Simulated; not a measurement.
# SiH5 (doublet): trial inputs and their diagnosis at distance H1–H2 along a hydrogen transfer = 0.915 Å

2 inputs are run for SiH5 (doublet) as typed; the log has to tell whether the result can be used and what must change.

Method: the settings change from run to run; program: unnamed code, Gaussian basis.

5 further runs of the same task are left out: 5 that didn't finish.

## 1. The system

The geometry derives from fragments relaxed apart (PBE0/def2-TZVP) and kept rigid, so it is no stationary point. A hydrogen atom is moved between rigid fragments.

6 atoms, charge 0, spin multiplicity 2.

Atoms are counted from 1 here; the program's logs count them from 0.

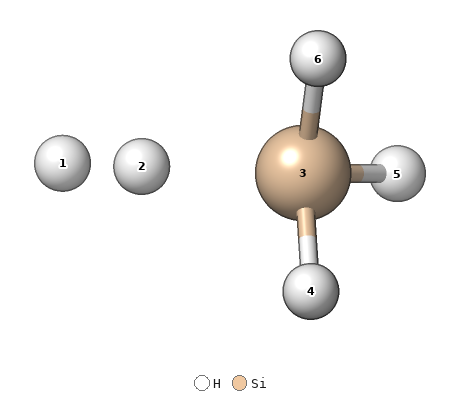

The structure; hydrogen white, silicon light orange; atoms are numbered from 1 in the order of the file.

## 2. Input 1

in.yaml reads:

```yaml
crystal:
  periodic: [false, false, false]
  atoms:
    - {symbol: H, position_ang: [-2.680676, 0.000000, -0.000001]}
    - {symbol: H, position_ang: [-1.765676, 0.000000, -0.000001]}
    - {symbol: Si, position_ang: [0.100324, 0.000000, 0.000000]}
    - {symbol: H, position_ang: [0.550298, -1.416253, 0.000000]}
    - {symbol: H, position_ang: [0.550299, 0.708126, -1.226511]}
    - {symbol: H, position_ang: [0.550297, 0.708127, 1.226511]}
basis:
  gaussian: {orbitals: "6-31G*", fitting: {mean_field: def2-universal-jkfit}}
magnetization: {spin_polarized: false, initial_magnetization: 1}
hamiltonian: {pseudopotentials: {relativity: scalar}}
correlation: {active_space: {window: {electrons: 5, orbitals: 3}, fixed_orbitals: true, states: [{multiplicity: 2, weights: [1, 1, 1, 0.5]}], root: 2}}
```

On the command line:

```bash
dft run in.yaml --threads 1 --pin off --events-out ev --progress --plain --max-ram 2393MiB
```

The program printed:

```text
Functional definition: HF
  name "HF"
  cite "Fock, Z. Phys. 61, 126 (1930) doi:10.1007/BF01340294"
  parent pbe
  exchange = exact_x
  correlation = 0
218 factors; integrals over basis functions are off by at most 8.2e-2 eV
mean field evaluation 1: about -7951.6207 eV, gradient 8.8e0 eV
mean field evaluation 2: about -7952.1220 eV, gradient 2.3e0 eV
mean field evaluation 4: about -7952.1702 eV, gradient 1.2e-1 eV
mean field -7952.17049333 eV, -292.2368754553 hartree, gradient 6.0e-7 eV, S^2 0.750000; 0 other end points of the search recorded, 0 dependent functions left out
reference -7952.17049333 eV, -292.2368754553 hartree; 10, 9 occupied and 19, 20 virtual orbitals, 218 factors
Error: 4 states are sought, and the space of determinants holds 3 states of this symmetry and spin
```

Run time: 0.18 s. Hardware: 1 thread of Intel Xeon Platinum 8259CL at 2.50GHz, shared host.

**Diagnosis.** The run stopped with an error. It says: «4 states are sought, and the space of determinants holds 3 states of this symmetry and spin». Cure: ask for fewer states or enlarge the space.

## 3. Input 2

in.yaml reads:

```yaml
crystal:
  periodic: [false, false, false]
  atoms:
    - {symbol: H, position_ang: [-2.680676, 0.000000, -0.000001]}
    - {symbol: H, position_ang: [-1.765676, 0.000000, -0.000001]}
    - {symbol: Si, position_ang: [0.100324, 0.000000, 0.000000]}
    - {symbol: H, position_ang: [0.550298, -1.416253, 0.000000]}
    - {symbol: H, position_ang: [0.550299, 0.708126, -1.226511]}
    - {symbol: H, position_ang: [0.550297, 0.708127, 1.226511]}
basis:
  gaussian: {orbitals: "6-31++G**"}
magnetization: {spin_polarized: false, initial_magnetization: 1}
correlation: {method: fic_mrcisd_q, electrons: outside_noble_gas, active_space: {window: {electrons: 3, orbitals: 3}, states: [{multiplicity: 2, irrep: Sigma, weights: [1]}]}}
scf: {omitted_lower_state_checks: [cluster_reference]}
```

Same command.

The program printed:

```text
Functional definition: HF
  name "HF"
  cite "Fock, Z. Phys. 61, 126 (1930) doi:10.1007/BF01340294"
  parent pbe
  exchange = exact_x
  correlation = 0
these checks for a lower state are left out or cut short: cluster_reference
the irreps are read with x along [0.000, 1.000, -0.000], y along [-1.000, 0.000, -0.000] and z along [-0.000, 0.000, 1.000] of the geometry given
883 factors; integrals over basis functions are off by at most 2.2e-7 eV
mean field evaluation 1: about -7936.9373 eV, gradient 9.4e0 eV
mean field evaluation 2: about -7936.9577 eV, gradient 9.5e0 eV
mean field evaluation 4: about -7937.6704 eV, gradient 3.8e-1 eV
mean field evaluation 8: about -7937.6726 eV, gradient 4.6e-4 eV
mean field -7937.67255542 eV, -291.7040860640 hartree, gradient 1.6e-6 eV, S^2 0.750000; 0 other end points of the search recorded, 0 dependent functions left out
reference -7937.67255542 eV, -291.7040860640 hartree; 10, 9 occupied and 43, 44 virtual orbitals, 883 factors
Error: the irrep Sigma is not accepted for these orbitals, which take A', A'', or 1 to 2
```

It took 0.84 s on 1 thread of Intel Xeon Platinum 8259CL at 2.50GHz, shared host.

**Diagnosis.** The run stopped with an error. The symmetry label isn't in the molecule's group. Fix: name an irrep that the log lists.

## 4. Summary

```csv
input,level,ended,cause,time
1,"CASCI(5,3)/6-31G*",stopped by an error,"4 states are sought, and the space of determinants holds 3 states of this symmetry and spin",0.18 s
2,"MRCISD+Q(3,3)/6-31++G**",stopped by an error,the symmetry label isn't in the molecule's group,0.84 s
```

2 stopped by an error.
